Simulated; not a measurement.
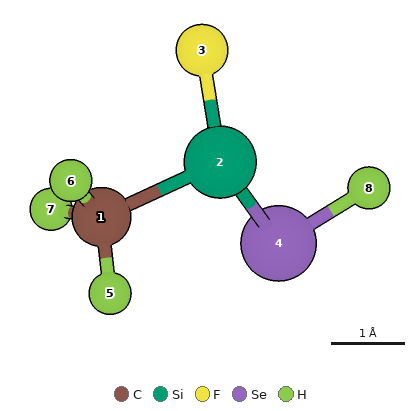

The input geometry (ball-and-stick view, seen at a tilt; atoms are numbered from 1 in the order of the input).

**Molecular dynamics of CH4FSeSi (part 1 of 2)**

System: CH4FSeSi, multiplicity 2.
Method: UKS BLYP/def2-SVP.

The geometry comes from this level: PBE0-D4/def2-TZVP. Figures and captions count atoms from 1; the log counts them from 0 in places.

Log
```
Functional definition: BLYP
  name "BLYP"
  cite "Becke, Phys. Rev. A 38, 3098 (1988) doi:10.1103/PhysRevA.38.3098"
  cite "Lee, Yang & Parr, Phys. Rev. B 37, 785 (1988) doi:10.1103/PhysRevB.37.785"
  parameter beta = 0.0042
  parameter a = 0.04918
  parameter b = 0.132
  parameter c = 0.2533
  parameter d = 0.349
  exchange = b88_x(beta = beta)
  correlation = lyp_c(a = a, b = b, c = c, d = d)
1080 factors; their error is unknown
mean field evaluation 1: about -77025.2538 eV, gradient 4.5e1 eV
mean field evaluation 2: about -77005.5071 eV, gradient 7.5e1 eV
mean field evaluation 4: about -77033.9232 eV, gradient 7.7e0 eV
mean field evaluation 8: about -77034.1683 eV, gradient 1.6e-1 eV
mean field evaluation 16: about -77034.0260 eV, gradient 2.2e-4 eV
mean field -77034.02597404 eV, -2830.9482390079 hartree, gradient 3.9e-5 eV, S^2 0.751200; 0 other end points of the search recorded, 0 dependent functions left out
the calculation of the forces begins
reference -77034.02627223 eV, -2830.9482499660 hartree; 34, 33 occupied and 64, 65 virtual orbitals, 1080 factors
md step     0: t =     0.00 fs  T =   300.0 K  F+E_penalty+E_count = -77034.02597404 eV  E_kin = 0.232668 eV  conserved = -77033.79330604 eV  (30 SCF iters)
these checks for a lower state are left out or cut short: starts, cluster_reference, orbital_swaps, neighbouring_geometries, increment
1080 factors; their error is unknown
mean field -77034.00243999 eV, -2830.9473741475 hartree, gradient 1.6e-5 eV, S^2 0.751198; 0 other end points of the search recorded, 0 dependent functions left out
[... from here on the field's lines of each further geometry are left out, up to the last ...]
md step     1: t =     0.50 fs  T =   270.1 K  F+E_penalty+E_count = -77034.00243999 eV  E_kin = 0.209454 eV  conserved = -77033.79298616 eV  (32 SCF iters)
md step     2: t =     1.00 fs  T =   233.6 K  F+E_penalty+E_count = -77033.97367853 eV  E_kin = 0.181194 eV  conserved = -77033.79248432 eV  (32 SCF iters)
md step     3: t =     1.50 fs  T =   200.8 K  F+E_penalty+E_count = -77033.94770980 eV  E_kin = 0.155726 eV  conserved = -77033.79198376 eV  (32 SCF iters)
md step     4: t =     2.00 fs  T =   181.3 K  F+E_penalty+E_count = -77033.93233602 eV  E_kin = 0.140612 eV  conserved = -77033.79172389 eV  (32 SCF iters)
md step     5: t =     2.50 fs  T =   180.1 K  F+E_penalty+E_count = -77033.93155357 eV  E_kin = 0.139706 eV  conserved = -77033.79184739 eV  (33 SCF iters)
md step     6: t =     3.00 fs  T =   194.9 K  F+E_penalty+E_count = -77033.94345674 eV  E_kin = 0.151168 eV  conserved = -77033.79228894 eV  (32 SCF iters)
md step     7: t =     3.50 fs  T =   217.1 K  F+E_penalty+E_count = -77033.96120649 eV  E_kin = 0.168386 eV  conserved = -77033.79282028 eV  (32 SCF iters)
md step     8: t =     4.00 fs  T =   236.2 K  F+E_penalty+E_count = -77033.97642881 eV  E_kin = 0.183223 eV  conserved = -77033.79320622 eV  (32 SCF iters)
md step     9: t =     4.50 fs  T =   244.3 K  F+E_penalty+E_count = -77033.98279672 eV  E_kin = 0.189467 eV  conserved = -77033.79332990 eV  (32 SCF iters)
md step    10: t =     5.00 fs  T =   238.2 K  F+E_penalty+E_count = -77033.97793333 eV  E_kin = 0.184726 eV  conserved = -77033.79320756 eV  (32 SCF iters)
md step    11: t =     5.50 fs  T =   219.7 K  F+E_penalty+E_count = -77033.96331252 eV  E_kin = 0.170382 eV  conserved = -77033.79293099 eV  (32 SCF iters)
md step    12: t =     6.00 fs  T =   193.8 K  F+E_penalty+E_count = -77033.94294128 eV  E_kin = 0.150337 eV  conserved = -77033.79260398 eV  (33 SCF iters)
md step    13: t =     6.50 fs  T =   166.9 K  F+E_penalty+E_count = -77033.92176707 eV  E_kin = 0.129459 eV  conserved = -77033.79230773 eV  (33 SCF iters)
md step    14: t =     7.00 fs  T =   144.8 K  F+E_penalty+E_count = -77033.90437644 eV  E_kin = 0.112284 eV  conserved = -77033.79209221 eV  (33 SCF iters)
md step    15: t =     7.50 fs  T =   131.7 K  F+E_penalty+E_count = -77033.89415389 eV  E_kin = 0.102172 eV  conserved = -77033.79198194 eV  (32 SCF iters)
md step    16: t =     8.00 fs  T =   130.0 K  F+E_penalty+E_count = -77033.89284537 eV  E_kin = 0.100861 eV  conserved = -77033.79198406 eV  (33 SCF iters)
md step    17: t =     8.50 fs  T =   139.7 K  F+E_penalty+E_count = -77033.90041233 eV  E_kin = 0.108316 eV  conserved = -77033.79209593 eV  (32 SCF iters)
md step    18: t =     9.00 fs  T =   158.3 K  F+E_penalty+E_count = -77033.91508091 eV  E_kin = 0.122777 eV  conserved = -77033.79230440 eV  (31 SCF iters)
md step    19: t =     9.50 fs  T =   181.8 K  F+E_penalty+E_count = -77033.93357132 eV  E_kin = 0.140987 eV  conserved = -77033.79258446 eV  (33 SCF iters)
the calculation of the forces begins
reference -77033.95184730 eV, -2830.9455149002 hartree; 34, 33 occupied and 64, 65 virtual orbitals, 1080 factors
1080 factors; their error is unknown
mean field evaluation 192: about -77033.9516 eV, gradient 1.4e-2 eV
mean field -77033.95155218 eV, -2830.9455040549 hartree, gradient 1.7e-5 eV, S^2 0.751225; 1 other end points of the search recorded, 0 dependent functions left out
the calculation of the forces begins
reference -77033.95184730 eV, -2830.9455149002 hartree; 34, 33 occupied and 64, 65 virtual orbitals, 1080 factors
md step    20: t =    10.00 fs  T =   204.6 K  F+E_penalty+E_count = -77033.95155218 eV  E_kin = 0.158663 eV  conserved = -77033.79288890 eV  (31 SCF iters)
```

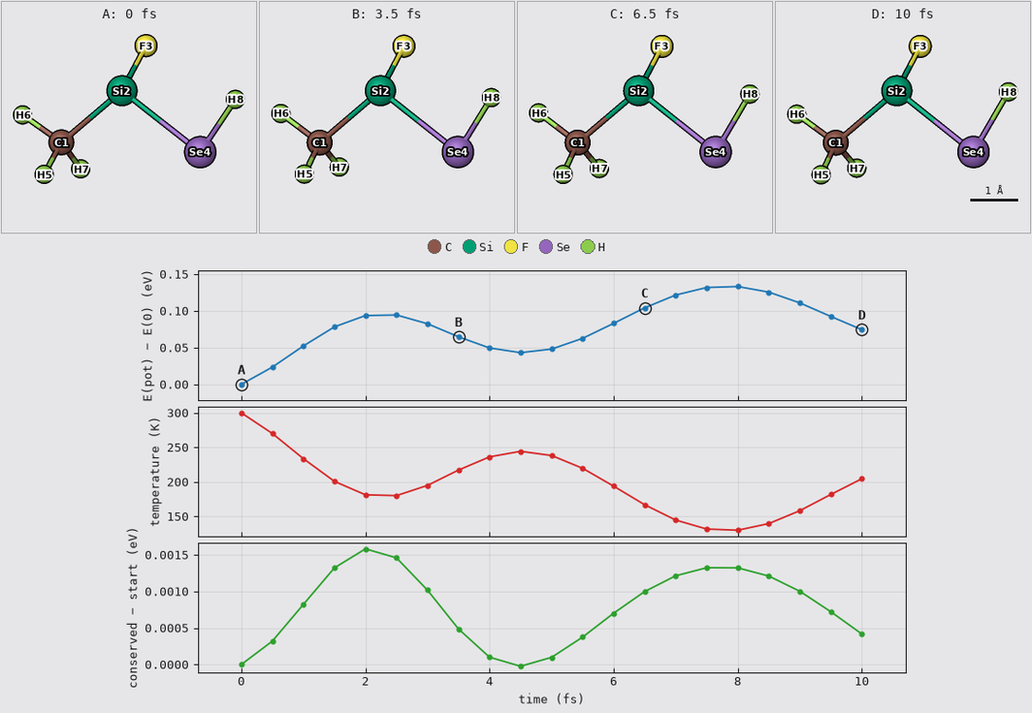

Frames of the molecular dynamics (ball-and-stick, seen at a tilt) above the curves, on which the letters mark them. The trajectory kept here has 21 frames over 10 fs. The temperature starts at 300 K, ranges from 130 to 300 K and averages 174 K over the second half. The potential energy ends 0.074 eV above its first value. The conserved quantity stays within 0.0016 eV. After an unweighted best fit of the last frame on the first, the root-mean-square displacement is 0.08 Å, and H8 has moved furthest (0.15 Å).

```
Total energy: -77033.95184730 eV, -2830.9455149002 hartree
Atom 0 at    -0.122770     1.192539    -0.418618 Å, force     0.365665    -0.528346    -0.301124 eV/Å
Atom 1 at     0.021809    -0.300479     0.751149 Å, force     0.092275     1.236051     0.240781 eV/Å
Atom 2 at     1.607972    -0.339045     1.167376 Å, force     0.568719    -0.151642     0.331492 eV/Å
Atom 3 at    -0.537993    -2.115064    -0.425545 Å, force    -0.045782    -1.529744     0.341784 eV/Å
Atom 4 at    -1.172411     1.207513    -0.756080 Å, force    -0.089565     0.311943    -0.285385 eV/Å
Atom 5 at     0.128366     2.110348     0.132241 Å, force    -0.028978     0.300644     0.004207 eV/Å
Atom 6 at     0.599434     1.064490    -1.285442 Å, force    -0.571768     0.123972     0.524459 eV/Å
Atom 7 at    -0.138134    -2.928739     0.823692 Å, force    -0.290567     0.237123    -0.856215 eV/Å
Dipole moment:    -0.193125     0.090167    -0.052405 e Å
```

Trajectory as extended XYZ (Å, eV, eV/Å), 21 frames, from step=0 to step=20
```
8
Properties=species:S:1:pos:R:3:forces:R:3 step=0 time_fs=0.0 energy=-77034.02597 temperature=300.0
C    -0.1417    1.1988   -0.3984   -0.0156  -0.0279  -0.0316
Si    0.0562   -0.2656    0.7403   -1.2822   0.0901   0.3063
F     1.5998   -0.3376    1.1871    1.5437  -0.0502   0.4661
Se   -0.5416   -2.1290   -0.4286   -0.2638  -0.2726  -0.6661
H    -1.1749    1.2789   -0.7415   -0.5172   0.0758  -0.1850
H     0.1269    2.1200    0.1225    0.1331   0.4833   0.2412
H     0.5148    1.0884   -1.2665    0.3338  -0.0126  -0.4550
H    -0.3474   -3.0109    0.7293    0.0681  -0.2860   0.3240
8
Properties=species:S:1:pos:R:3:forces:R:3 step=1 time_fs=0.5 energy=-77034.00244 temperature=270.1
C    -0.1400    1.1984   -0.4007   -0.3114  -0.0330   0.5086
Si    0.0554   -0.2678    0.7407   -1.3054   0.1689   0.2737
F     1.5984   -0.3376    1.1855    1.5926  -0.0623   0.4868
Se   -0.5413   -2.1282   -0.4282   -0.2966  -0.1883  -0.8204
H    -1.1744    1.2690   -0.7378   -0.5477   0.1168  -0.2165
H     0.1299    2.1167    0.1246    0.1009   0.4931   0.2372
H     0.5110    1.0877   -1.2516    0.6752  -0.0767  -0.9399
H    -0.3381   -2.9972    0.7267    0.0926  -0.4185   0.4706
8
Properties=species:S:1:pos:R:3:forces:R:3 step=2 time_fs=1.0 energy=-77033.97368 temperature=233.6
C    -0.1384    1.1980   -0.4029   -0.6166  -0.0013   1.0096
Si    0.0544   -0.2700    0.7411   -1.3169   0.2467   0.2443
F     1.5971   -0.3375    1.1839    1.6301  -0.0739   0.5043
Se   -0.5410   -2.1274   -0.4279   -0.3279  -0.1240  -0.9519
H    -1.1752    1.2594   -0.7347   -0.5285   0.1542  -0.2336
H     0.1332    2.1145    0.1273    0.0583   0.4650   0.2099
H     0.5088    1.0869   -1.2388    0.9859  -0.1358  -1.3768
H    -0.3286   -2.9846    0.7252    0.1155  -0.5310   0.5942
8
Properties=species:S:1:pos:R:3:forces:R:3 step=3 time_fs=1.5 energy=-77033.94771 temperature=200.8
C    -0.1369    1.1977   -0.4049   -0.8792   0.0518   1.4044
Si    0.0533   -0.2722    0.7416   -1.3161   0.3229   0.2185
F     1.5961   -0.3375    1.1825    1.6558  -0.0848   0.5186
Se   -0.5408   -2.1266   -0.4276   -0.3548  -0.0870  -1.0496
H    -1.1773    1.2501   -0.7321   -0.4617   0.1885  -0.2378
H     0.1366    2.1134    0.1305    0.0080   0.4046   0.1615
H     0.5090    1.0857   -1.2294    1.2139  -0.1802  -1.6993
H    -0.3188   -2.9732    0.7251    0.1342  -0.6158   0.6839
8
Properties=species:S:1:pos:R:3:forces:R:3 step=4 time_fs=2.0 energy=-77033.93234 temperature=181.3
C    -0.1356    1.1973   -0.4066   -1.0476   0.1084   1.6338
Si    0.0522   -0.2744    0.7420   -1.3029   0.3968   0.1966
F     1.5953   -0.3374    1.1811    1.6693  -0.0949   0.5294
Se   -0.5406   -2.1257   -0.4273   -0.3749  -0.0830  -1.1048
H    -1.1805    1.2413   -0.7300   -0.3552   0.2206  -0.2316
H     0.1401    2.1134    0.1341   -0.0468   0.3200   0.0962
H     0.5121    1.0841   -1.2240    1.3120  -0.2008  -1.8505
H    -0.3087   -2.9632    0.7267    0.1459  -0.6671   0.7307
8
Properties=species:S:1:pos:R:3:forces:R:3 step=5 time_fs=2.5 energy=-77033.93155 temperature=180.1
C    -0.1344    1.1970   -0.4080   -1.0880   0.1533   1.6676
Si    0.0509   -0.2765    0.7425   -1.2771   0.4679   0.1788
F     1.5947   -0.3374    1.1797    1.6705  -0.1041   0.5368
Se   -0.5403   -2.1249   -0.4271   -0.3859  -0.1145  -1.1120
H    -1.1845    1.2331   -0.7286   -0.2202   0.2509  -0.2182
H     0.1434    2.1141    0.1379   -0.1025   0.2210   0.0197
H     0.5183    1.0821   -1.2231    1.2546  -0.1924  -1.8021
H    -0.2982   -2.9549    0.7300    0.1486  -0.6820   0.7293
8
Properties=species:S:1:pos:R:3:forces:R:3 step=6 time_fs=3.0 energy=-77033.94346 temperature=194.9
C    -0.1335    1.1967   -0.4090   -0.9972   0.1772   1.5151
Si    0.0495   -0.2785    0.7430   -1.2391   0.5361   0.1647
F     1.5943   -0.3374    1.1784    1.6594  -0.1125   0.5408
Se   -0.5401   -2.1241   -0.4269   -0.3864  -0.1809  -1.0705
H    -1.1891    1.2254   -0.7276   -0.0696   0.2797  -0.2008
H     0.1464    2.1153    0.1417   -0.1560   0.1171  -0.0619
H     0.5276    1.0795   -1.2264    1.0481  -0.1557  -1.5665
H    -0.2874   -2.9482    0.7351    0.1409  -0.6609   0.6791
8
Properties=species:S:1:pos:R:3:forces:R:3 step=7 time_fs=3.5 energy=-77033.96121 temperature=217.1
C    -0.1328    1.1964   -0.4098   -0.8012   0.1776   1.2212
Si    0.0480   -0.2806    0.7435   -1.1891   0.6015   0.1541
F     1.5942   -0.3374    1.1772    1.6360  -0.1200   0.5414
Se   -0.5399   -2.1233   -0.4267   -0.3761  -0.2782  -0.9843
H    -1.1938    1.2184   -0.7271    0.0839   0.3070  -0.1823
H     0.1491    2.1168    0.1454   -0.2042   0.0168  -0.1427
H     0.5393    1.0766   -1.2336    0.7284  -0.0972  -1.1913
H    -0.2762   -2.9431    0.7417    0.1224  -0.6076   0.5838
```

Run time: the run behind this (8 atoms in its input) needed 44 s of wall time on 2 threads of AMD EPYC 7R13. Launch command: `dft run in.yaml --threads 2 --pin off --events-out ev --progress --plain --max-ram 22528MiB --backend cpu`. The host was shared, and the program was a development build.
